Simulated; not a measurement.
# Angle-resolved view of bilayer PtTeSe

Aim: the bands that angle-resolved photoemission would see on bilayer PtTeSe, and the vacuum level.

Program: an electronic-structure code. Level of theory: DFT, PBEsol, plane-wave PAW, default files, scalar-relativistic, in the first sound run; inputs show where later runs differ. Results are calculated unless marked as measured.

## 1. The structure

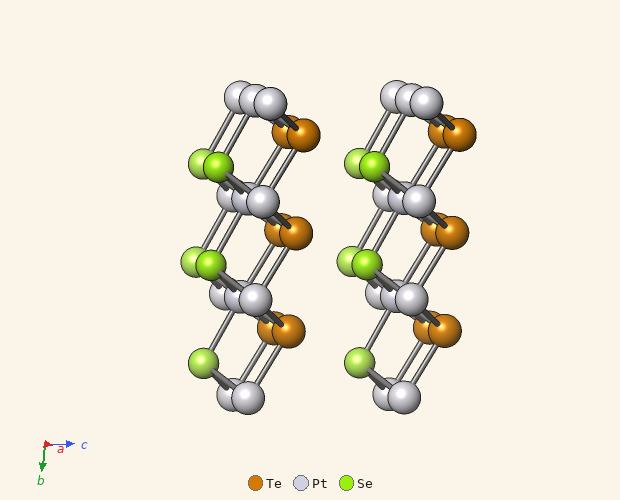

The starting structure, seen from the side, with the c axis across the page (tellurium orange, platinum light grey, selenium green). 1×2×1 cells are drawn. Some periodic images of atoms are drawn too.

The cell holds 6 atoms: 2 Te, 2 Pt and 2 Se. Its edges and angles: a = 3.908 Å, b = 3.908 Å, c = 23.001 Å, α = 90.0°, β = 90.0°, γ = 120.0°. It derives from TePtSe. How the cell was made: sheets cut from a layered crystal; 2 sheets. Regions: L1, 1 atom (1 Te); L2, 1 atom (1 Pt); L3, 1 atom (1 Se); rest, 3 atoms (1 Te, 1 Pt and 1 Se). Vacuum lies along c.

## 2. Relaxing the atoms

Levels and vacuum steps follow bond lengths, so the atoms are relaxed first. A dipole correction cancels the field between unlike faces. A dispersion term is on, which sets the spacing of the sheets.

Input file input.yaml:

```yaml
crystal:
  lattice:
    - [3.907667407, 0.0, 0.0]
    - [-1.953833704, 3.384139244, 0.0]
    - [0.0, 0.0, 23.0014196453]
  atoms:
    - { symbol: Te, position: [0.0, 0.0, 0.67393317] }
    - { symbol: Pt, position: [0.333333333, 0.666666667, 0.613514421] }
    - { symbol: Se, position: [0.666666667, 0.333333333, 0.558331385] }
    - { symbol: Te, position: [0.0, 0.0, 0.441668615] }
    - { symbol: Pt, position: [0.333333333, 0.666666667, 0.381249867] }
    - { symbol: Se, position: [0.666666667, 0.333333333, 0.32606683] }
kpoints:
  mp_grid: { grid: [12, 12, 1] }
scf:
  occupations: { method: fermi_dirac, width: 0.05 }
  n_extra_bands: 8
hamiltonian:
  xc: pbesol
  pseudopotentials: { kind: paw }
  dispersion: d3bj
output:
  forces: true
  write_potential: true
  volumetric_format: []
efield:
  axis: 3
  dipole_correction: true
relax:
  f_tol: 0.03
  max_steps: 45
  cell: { fix: [c, alpha, beta] }
```

On the command line:

```
> dft run input.yaml --threads 4 --pin off --max-ram 8192MiB --backend cpu --events-out ev --progress --plain --runs-dir out
```

Numbers of over 12 decimals in the logs are rounded to 6 here.

Log:

```text
scf.n_extra_bands = 8 over 50 filled bands (N_el = 100.0): the run solves 58 bands
Engine: dft, aarch64-unknown-linux-gnu
Pseudopotentials: kind: paw
Pseudopotential: Te, paw, valence charge 16, recommended cutoff 420 eV (normal), Te.paw
Pseudopotential: Pt, paw, valence charge 18, recommended cutoff 420 eV (normal), Pt.paw
Pseudopotential: Se, paw, valence charge 16, recommended cutoff 420 eV (normal), Se.paw
Functional definition: PBEsol
  exchange = pbesol_x
  correlation = pbesol_c
Crystal: 6 atoms, lattice volume = 304.173 Å³
Basis set: ecut = 420 eV, 5993 PW (Γ), exchange–correlation on 54×54×320 points (8 copies of the dense FFT grid, shifted against one another)
Bands: 58, of which v1, the nominal top of the filled ones, is band 50 counted from 1 (49 counted from 0)
Symmetry: 6 space group operations
Space group: P3m1 (ITA 156), of the structure as read, at distance tolerance 6.7e-5 Å
k-points: 19 of 144 (time reversal used)
Non-local potential: Te, projectors of the file, l = 0: 2, l = 1: 2, l = 2: 2, l = 3: 2
Non-local potential: Pt, projectors of the file, l = 0: 3, l = 1: 2, l = 2: 2, l = 3: 1
Non-local potential: Se, projectors of the file, l = 0: 2, l = 1: 2, l = 2: 3, l = 3: 1
PAW form: soft (Blöchl's): semilocal exchange-correlation on the pseudo side does not see the compensation charge
PAW frozen core: Te, regenerated for the run's functional, and the local potential with it (the file was generated under x = pbe(κ = 0.804, μ = 0.219515), c = pbe(β = 0.066725))
PAW frozen core: Pt, regenerated for the run's functional, and the local potential with it (the file was generated under x = pbe(κ = 0.804, μ = 0.219515), c = pbe(β = 0.066725))
PAW frozen core: Se, regenerated for the run's functional, and the local potential with it (the file was generated under x = pbe(κ = 0.804, μ = 0.219515), c = pbe(β = 0.066725))
PAW one-centre angular grid: Te, 590 points (default); XC on 64 Gauss nodes
PAW one-centre angular grid: Pt, 590 points (default); XC on 64 Gauss nodes
PAW one-centre angular grid: Se, 590 points (default); XC on 64 Gauss nodes
Initial density: superposition of atomic densities (neutral atoms: chi_scale 0, normalization atom), corrected by the library's trained network
Initial wavefunctions: pseudopotential atomic-orbital guess
Functional: x = pbesol(κ = 0.804, μ = 0.123457), c = pbesol(β = 0.046)
SCF iter   1: F=—  HF=-49423.189964 eV  |F-HF|=—  |Δ(HF+E_count)|=         —  Δρ=3.00e-3  dr2=3.87e-2  ethr=1.77e-3  p=0.065 e·Å  D=3.88e-2 V/Å  ΔV_dip=-0.89 eV  dr2_dipole=3.35e-3  V_vac-E_F(+/−)=4.24/5.14 eV  ⟨swp⟩=10.4  Hψ=4752  notcnv=0
efield: sawtooth ramp at fractional position 0.9500 (placed from the atoms, in the widest stretch of the axis that holds none; the zero of the levels goes with the place), width 0.1000; the density the first Hamiltonian is built on has a dipole p = 0.065 e·Å; the dipole correction subtracts the counter field D = 3.88e-2 V/Å, which shifts the + side's vacuum level by -0.89 eV against the − side's; the planar-averaged density in the ramp window peaks in size at 3.6e-5 e/Å³
preconditioner: auto → LDOS  [metal: Δε(μ)=0.038 eV  Ē_g=8.275 eV  σ=0.050 eV  W_gap=0.18  n_scr=70 (ndim 8)  ℏωp=14.1 eV  f_vac=0.522  D(μ)=2.01/eV (n_scr^D=8)  β→1.0]
SCF iter   2: F=—  HF=-49423.189283 eV  |F-HF|=—  |Δ(HF+E_count)|=   6.80e-4  Δρ=2.52e-3  dr2=3.70e-2  ethr=3.87e-5  p=0.066 e·Å  D=3.96e-2 V/Å  ΔV_dip=-0.91 eV  dr2_dipole=5.99e-3  V_vac-E_F(+/−)=4.19/5.09 eV  ⟨swp⟩=2.7  Hψ=2500  notcnv=0  defer=26
SCF iter   3: F=—  HF=-49423.181828 eV  |F-HF|=—  |Δ(HF+E_count)|=   7.45e-3  Δρ=5.58e-4  dr2=2.30e-3  ethr=3.70e-5  p=0.070 e·Å  D=4.17e-2 V/Å  ΔV_dip=-0.96 eV  dr2_dipole=3.10e-6  V_vac-E_F(+/−)=4.18/5.14 eV  ⟨swp⟩=2.2  Hψ=1823  notcnv=0  defer=26
SCF iter   4: F=—  HF=-49423.181350 eV  |F-HF|=—  |Δ(HF+E_count)|=   4.79e-4  Δρ=1.60e-4  dr2=3.53e-4  ethr=2.30e-6  p=0.069 e·Å  D=4.13e-2 V/Å  ΔV_dip=-0.95 eV  dr2_dipole=1.06e-4  V_vac-E_F(+/−)=4.17/5.12 eV  ⟨swp⟩=2.7  Hψ=2026  notcnv=0  defer=26
SCF iter   5: F=—  HF=-49423.181318 eV  |F-HF|=—  |Δ(HF+E_count)|=   3.15e-5  Δρ=8.02e-5  dr2=5.50e-5  ethr=3.53e-7  p=0.070 e·Å  D=4.17e-2 V/Å  ΔV_dip=-0.96 eV  dr2_dipole=1.18e-5  V_vac-E_F(+/−)=4.17/5.13 eV  ⟨swp⟩=2.0  Hψ=1385  notcnv=0  defer=26
SCF iter   6: F=—  HF=-49423.181368 eV  |F-HF|=—  |Δ(HF+E_count)|=   4.96e-5  Δρ=1.91e-5  dr2=6.72e-6  ethr=5.50e-8  p=0.070 e·Å  D=4.18e-2 V/Å  ΔV_dip=-0.96 eV  dr2_dipole=2.66e-6  V_vac-E_F(+/−)=4.17/5.13 eV  ⟨swp⟩=2.0  Hψ=1684  notcnv=0  defer=26
SCF iter   7: F=—  HF=-49423.181368 eV  |F-HF|=—  |Δ(HF+E_count)|=   2.56e-7  Δρ=6.69e-6  dr2=3.47e-7  ethr=6.72e-9  p=0.070 e·Å  D=4.18e-2 V/Å  ΔV_dip=-0.96 eV  dr2_dipole=7.29e-8  V_vac-E_F(+/−)=4.17/5.13 eV  ⟨swp⟩=2.0  Hψ=1227  notcnv=0  defer=26
SCF iter   8: F=-49423.181368 eV  HF=-49423.181368 eV  |F-HF|=1.43e-9  |Δ(HF+E_count)|=   1.56e-7  Δρ=2.19e-6  dr2=2.45e-8  ethr=1.00e-10  p=0.070 e·Å  D=4.18e-2 V/Å  ΔV_dip=-0.96 eV  dr2_dipole=3.27e-9  V_vac-E_F(+/−)=4.17/5.13 eV  ⟨swp⟩=10.0  Hψ=7587  notcnv=0
SCF 1 converged in 8 iterations: F = -49423.181368 eV  dr2 = 2.45e-8
  greatest PAW one-centre occupation: 1.000 electrons in one spin orbital (limit 2), on the Pt atom at site 4 (counted from 0), in its partial waves of l = 0
relax step   1: F+E_penalty+E_count = -49423.18136767 eV  Δ(F+E_penalty+E_count) = +0.000e0 eV  max|allowed force component| = 3.675e-1 eV/Å  Δτ_max = 0.0000 Å  P = -2.409 GPa  Ω = 304.173 Å³  fix = [c, alpha, beta]  reactions: c -1.932 GPa  (8 SCF iters, dr2 threshold 1.00e-7 eV, accepted)
Crystal: 6 atoms, lattice volume = 284.195 Å³
Basis set: ecut = 420 eV, 5549 PW (Γ), exchange–correlation on 54×54×320 points (8 copies of the dense FFT grid, shifted against one another)
Initial density: handed on by an earlier stage of this run
Initial wavefunctions: those handed on with the density
iter 1 solved again at ethr=3.49e-4 eV; its pass at ethr=3.10e-3 eV (dr2=3.49e-1 eV) is discarded
SCF iter   1: F=—  HF=-49423.441021 eV  |F-HF|=—  |Δ(HF+E_count)|=         —  Δρ=2.03e-2  dr2=3.47e-1  ethr=3.49e-4  p=0.066 e·Å  D=4.18e-2 V/Å  ΔV_dip=-0.96 eV  dr2_dipole=2.24e-3  V_vac-E_F(+/−)=4.02/4.98 eV  ⟨swp⟩=2.2  Hψ=5918  notcnv=0
[...]
relax step   6: F+E_penalty+E_count = -49423.43529535 eV  Δ(F+E_penalty+E_count) = -4.626e-4 eV  max|allowed force component| = 8.372e-3 eV/Å  Δτ_max = 0.0117 Å  P = -0.009 GPa  Ω = 292.692 Å³  energy of the carried Pulay correction = +1.163e-3 eV  fix = [c, alpha, beta]  reactions: c -0.018 GPa  (5 SCF iters, dr2 threshold 2.14e-7 eV, accepted)
Initial wavefunctions: pseudopotential atomic-orbital guess (no wavefunctions were taken with the density)
iter 1 solved again at ethr=1.00e-6 eV; its pass at ethr=3.10e-3 eV (dr2=1.00e-3 eV) is discarded
SCF iter   1: F=—  HF=-49423.433966 eV  |F-HF|=—  |Δ(HF+E_count)|=         —  Δρ=4.44e-5  dr2=1.06e-6  ethr=1.00e-6  p=0.065 e·Å  D=4.03e-2 V/Å  ΔV_dip=-0.93 eV  dr2_dipole=8.10e-9  V_vac-E_F(+/−)=4.15/5.07 eV  ⟨swp⟩=3.9  Hψ=7561  notcnv=0
efield: sawtooth ramp at fractional position 0.9500 (handed on by an earlier solve), width 0.1000; the density the first Hamiltonian is built on has a dipole p = 0.065 e·Å; the dipole correction subtracts the counter field D = 4.03e-2 V/Å, which shifts the + side's vacuum level by -0.93 eV against the − side's; the planar-averaged density in the ramp window peaks in size at 1.1e-5 e/Å³
eigensolver tolerance schedule: the retry pair's looser diagonalisation over-reported the residual by 942.34 of it (diagonalisation noise at 0.44 of the residual, at the tolerance the schedule requests for it); recorded, not acted on — ethr = c·dr2/N_el stays at c = 1.0e-1
preconditioner: auto → LDOS  [insulator: Δε(μ)=0.118 eV  Ē_g=8.628 eV  σ=0.050 eV  W_gap=0.52  n_scr=70 (ndim 8)  ℏωp=14.4 eV  f_vac=0.539  D(μ)=1.33/eV (n_scr^D=6)  ε∞_Penn≈3.8  β→1.0]
SCF iter   2: F=—  HF=-49423.434040 eV  |F-HF|=—  |Δ(HF+E_count)|=   7.37e-5  Δρ=1.32e-5  dr2=7.02e-7  ethr=1.06e-9  p=0.065 e·Å  D=4.03e-2 V/Å  ΔV_dip=-0.93 eV  dr2_dipole=1.60e-8  V_vac-E_F(+/−)=4.15/5.07 eV  ⟨swp⟩=3.3  Hψ=2468  notcnv=0
SCF iter   3: F=—  HF=-49423.434040 eV  |F-HF|=—  |Δ(HF+E_count)|=   2.37e-7  Δρ=6.19e-6  dr2=4.74e-7  ethr=7.02e-10  p=0.065 e·Å  D=4.03e-2 V/Å  ΔV_dip=-0.93 eV  dr2_dipole=5.81e-8  V_vac-E_F(+/−)=4.15/5.07 eV  ⟨swp⟩=2.0  Hψ=1974  notcnv=0
SCF iter   4: F=—  HF=-49423.434040 eV  |F-HF|=—  |Δ(HF+E_count)|=   5.75e-8  Δρ=1.78e-6  dr2=1.16e-8  ethr=4.74e-10  p=0.065 e·Å  D=4.03e-2 V/Å  ΔV_dip=-0.93 eV  dr2_dipole=1.29e-10  V_vac-E_F(+/−)=4.15/5.07 eV  ⟨swp⟩=2.0  Hψ=1365  notcnv=0
SCF iter   5: F=—  HF=-49423.434040 eV  |F-HF|=—  |Δ(HF+E_count)|=   3.59e-9  Δρ=4.93e-7  dr2=9.44e-10  ethr=1.16e-11  p=0.065 e·Å  D=4.03e-2 V/Å  ΔV_dip=-0.93 eV  dr2_dipole=1.00e-11  V_vac-E_F(+/−)=4.15/5.07 eV  ⟨swp⟩=2.3  Hψ=1921  notcnv=0
SCF iter   6: F=—  HF=-49423.434040 eV  |F-HF|=—  |Δ(HF+E_count)|=  1.89e-10  Δρ=1.78e-7  dr2=1.32e-10  ethr=1.00e-12  p=0.065 e·Å  D=4.03e-2 V/Å  ΔV_dip=-0.93 eV  dr2_dipole=5.74e-12  V_vac-E_F(+/−)=4.15/5.07 eV  ⟨swp⟩=2.4  Hψ=2047  notcnv=0
SCF iter   7: F=-49423.434040 eV  HF=-49423.434040 eV  |F-HF|=2.91e-11  |Δ(HF+E_count)|=  9.46e-11  Δρ=4.76e-8  dr2=6.68e-12  ethr=1.00e-12  p=0.065 e·Å  D=4.03e-2 V/Å  ΔV_dip=-0.93 eV  dr2_dipole=4.20e-14  V_vac-E_F(+/−)=4.15/5.07 eV  ⟨swp⟩=9.6  Hψ=5879  notcnv=0
SCF 7 converged in 7 iterations: F = -49423.434040 eV  dr2 = 6.68e-12
relax step   7: F+E_penalty+E_count = -49423.43403957 eV  Δ(F+E_penalty+E_count) = +1.256e-3 eV  max|allowed force component| = 8.378e-3 eV/Å  Δτ_max = 0.0000 Å  P = -0.008 GPa  Ω = 292.692 Å³  fix = [c, alpha, beta]  reactions: c -0.017 GPa  stress off target by 3.41e-3 GPa on what of the cell is left free  SCF on the basis re-selected at this cell (its energy is not comparable with the rows above)  (7 SCF iters)
basis re-selected at this cell: Δ(F+E_penalty+E_count) = +1.256e-3 eV, ΔP = +0.002 GPa vs the last step (what re-selecting the basis moved, of the pressure what is left beyond the Pulay correction that the steps carried, after the strain that the cell walked since its last selection, with what the two solves' SCF thresholds leave and, on support functions, any second-order correction that the steps lacked; it is no m [...]
WARN: The output density's exchange-correlation potential varies sharply where the density is thin. Do not read a vacuum level from v_tot or v_xc, or from such a field of the output density. On a cell that repeats whose density bears no net charge and no dipole along the vacuum's axis use v_es (v_loc + v_h of the components); under efield.dipole_correction with no amplitude use v_es + v_field, which holds any externa [...]
SCF converged after 7 iterations
Free energy (F): -49423.434040 eV
Harris-Foulkes:  -49423.434040 eV  (|F-HF|=2.91e-11)
Internal energy: -49423.423137 eV  (E = F + TS)
E sigma→0 (E₀):  -49423.428588 eV
Entropy (-TS):   -0.010902 eV (-1.817 meV/atom)
Fermi energy:    3.642184 eV
Dipole field:    D = 0.040330 V/Å  (p = 0.065235 e·Å, saw-weighted, corrected)
Work function:   Φ+ = 4.1457 eV   Φ− = 5.0734 eV
Levels:          The Fermi level and band energies are counted from a zero that moves with the ramp; work functions are not
--- Per-component energies (eV) ---
  E_band       = -2641.790083
  E_kinetic    = 1879.650927
  E_local      = -106965.373855  (includes V_loc(G=0)·N_el)
  E_nonlocal   = -1393.993225
  E_hartree    = 52881.247528
  E_xc         = -976.567156
  E_vxc        = -1012.664847  (∫ρ·V_xc dr)
  E_paw        = -31540.460559  (= ΣΔE_a)
  E_vpaw       = -911.994330  (= ΣTr[D̂ρ^β])
  E_aug_tail   = -0.001164  (compensation charges beyond the density's cutoff)
  E_efield     = 0.001315  (sawtooth field / dipole correction)
  E_vefield    = 0.091455  (∫n·V_field dr)
  E_ewald      = 36691.014652
  E_disp       = -2.282094  (pairwise vdW)
  E_core_change = 3.340494  (= ΣΔE_core)
  E_smearing   = -0.010902  (= −TS)
  E_closure    = 0.000000  (closes the sum)
  Σ components = -49423.434040   (vs F -49423.434040, Δ=0.00e0)
--- Forces (eV/Å), atoms counted from 1 ---
  atom   1  Te     0.00000000    -0.00000000     0.00284807
  atom   2  Pt     0.00000000     0.00000000    -0.00763736
  atom   3  Se    -0.00000000     0.00000000     0.00162599
  atom   4  Te     0.00000000    -0.00000000     0.00809656
  atom   5  Pt     0.00000000    -0.00000000    -0.00838041
  atom   6  Se    -0.00000000     0.00000000     0.00343553
  max |Σ_I F_I| component: 1.16e-5 eV/Å
--- Stress (GPa, compression-positive) ---
       -0.003409       0.000000       0.000000
        0.000000      -0.003409      -0.000000
        0.000000      -0.000000      -0.016507
  P = ⅓ Tr σ = -0.0078 GPa (-0.078 kbar)
--- Band table (eV; the first three rows and the last of 19) ---
  k-point 0: bands = [... 46 lower, 2.3948, 3.0376, 3.0376, 3.7591, 5.2386, 5.2386, 6.0187, 6.0187, ... 4 higher]
  k-point 1: bands = [... 46 lower, 2.3639, 2.8747, 3.0192, 3.9702, 4.8257, 5.0864, 5.4569, 5.9457, ... 4 higher]
  k-point 2: bands = [... 46 lower, 2.2079, 2.7997, 2.8949, 3.2685, 4.4699, 4.8294, 5.0607, 5.7989, ... 4 higher]
  k-point 18: bands = [... 46 lower, 1.1367, 1.2120, 1.7153, 1.9149, 3.4108, 4.3323, 5.1286, 5.7329, ... 4 higher]
--- Relaxed structure (6 steps of the walk, 6 accepted, 1 SCFs on fresh bases) ---
  F+E_penalty+E_count = -49423.43403957 eV   max|allowed force component| = 8.378e-3 eV/Å   (the final SCF, on the basis selected at the relaxed cell)
  cell:  # Å, volume = 292.6920 Å³
    - [3.833212, 2.8317489127583757e-10, 0]
    - [-1.916606, 3.319659, 0]
    - [0, 0, 23.0014196453]
  atoms:
    - { symbol: Te, position: [-1.9961481796036333e-18, 1.996148179603624e-18, 0.664770] }
    - { symbol: Pt, position: [0.333333, 0.666667, 0.602201] }
    - { symbol: Se, position: [0.666667, 0.333333, 0.548323] }
    - { symbol: Te, position: [2.129234297015758e-18, -2.129234297015755e-18, 0.451443] }
    - { symbol: Pt, position: [0.333333, 0.666667, 0.391809] }
    - { symbol: Se, position: [0.666667, 0.333333, 0.336219] }
```

The job ended after 45 s (4 threads of Arm Neoverse V2, shared host; peak memory 0.83 GiB).

Step by step:

| step | energy less that of the first step (eV) | largest force component (eV/Å) | pressure (GPa) | volume (Å³) |
| --- | --- | --- | --- | --- |
| 1 | 0.0000 | 0.3675 | -2.41 | 304.17 |
| 2 | -0.2014 | 0.6114 | 1.34 | 284.20 |
| 3 | -0.2383 | 0.2737 | 0.15 | 293.06 |
| 4 | -0.2485 | 0.2381 | 0.12 | 293.74 |
| 5 | -0.2535 | 0.0585 | -0.13 | 292.54 |
| 6 | -0.2539 | 0.0084 | -0.01 | 292.69 |
| 7* | -0.2527 | 0.0084 | -0.01 | 292.69 |

Relaxation steps marked * repeat the geometry before them on a plane-wave basis chosen anew for their cell, so energy and pressure can jump there.

Forces are held to the 6 operations that the run works with; a distortion that breaks them can't arise in this run.

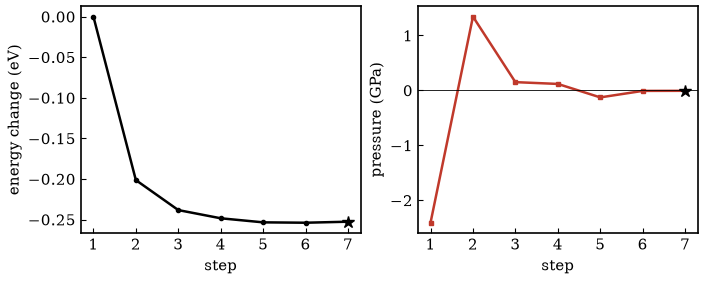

Energy and pressure along the relaxation. Stars mark steps on a basis chosen anew.

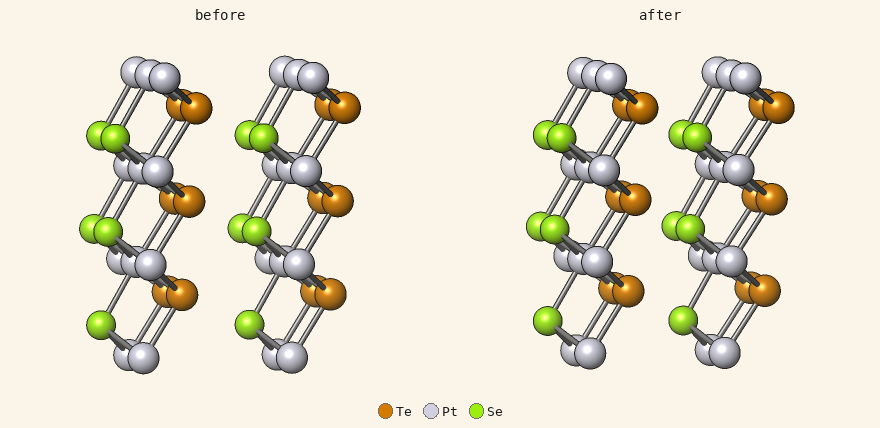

Before and after, at one scale.

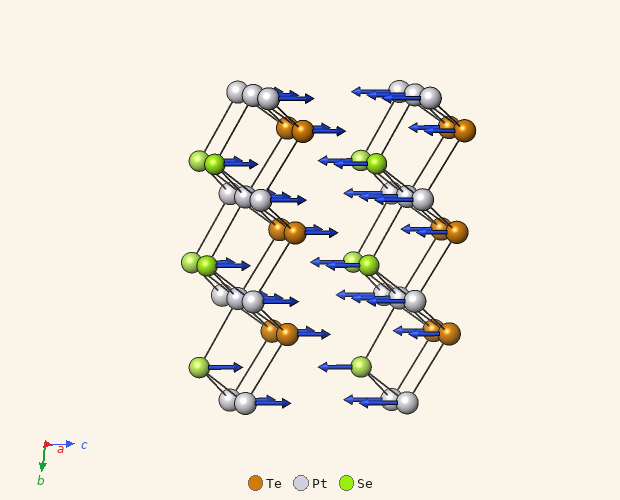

Displacements in the relaxation, exaggerated, measured against the changing cell; the longest in the cell stands for 0.26 Å. 1×2×1 cells are drawn. Some periodic images of atoms are drawn too.

| cell as run | before | after | change |
| --- | --- | --- | --- |
| a (Å) | 3.908 | 3.833 | -1.9 % |
| b (Å) | 3.908 | 3.833 | -1.9 % |

The atoms that moved most (Å, along periodic axes as changes of fractional coordinates times the final cell, across vacuum about the mean position):

| atom | dx | dy | dz | length |
| --- | --- | --- | --- | --- |
| Pt2 | 0.000 | 0.000 | -0.260 | 0.260 |
| Pt5 | 0.000 | 0.000 | 0.243 | 0.243 |
| Se6 | 0.000 | 0.000 | 0.234 | 0.234 |
| Se3 | 0.000 | 0.000 | -0.230 | 0.230 |
| Te4 | 0.000 | 0.000 | 0.225 | 0.225 |
| Te1 | 0.000 | 0.000 | -0.211 | 0.211 |

Final coordinates:

```xyz
6
Lattice="3.8332 0.0000 0.0000 -1.9166 3.3197 0.0000 0.0000 0.0000 23.0014" Properties=species:S:1:pos:R:3
Te    0.0000    0.0000   15.2906
Pt    0.0000    2.2131   13.8515
Se    1.9166    1.1066   12.6122
Te    0.0000    0.0000   10.3838
Pt    0.0000    2.2131    9.0122
Se    1.9166    1.1066    7.7335
```

Numbers from this step:

```
free energy               : -49423.4340 eV
energy at zero smearing   : -49423.4286 eV
smearing term TS          : 0.01090 eV
Fermi energy              : 3.642 eV
symmetry operations       : 6
pressure                  : -0.007775 GPa
work function, upper face : 4.146 eV
work function, lower face : 5.073 eV
```

The relaxation ends with a largest force component of 0.0084 eV/Å.

(Continued in part 2 of 3.)

[Logs are printed without paths, hosts, clocks, repeated set-up lines and the standing remarks that a program may print on its own settings, such as how far it seeks lower states.]

[Hosts, paths, dates, database ids (printed as entryN), source tags and the programs' standing remarks are cut or masked in the printed files.]

[Maps of the electrostatic potential energy from the program leave out the sawtooth potential of an applied field or a dipole correction, so their vacuum need not be flat; work functions include it.]
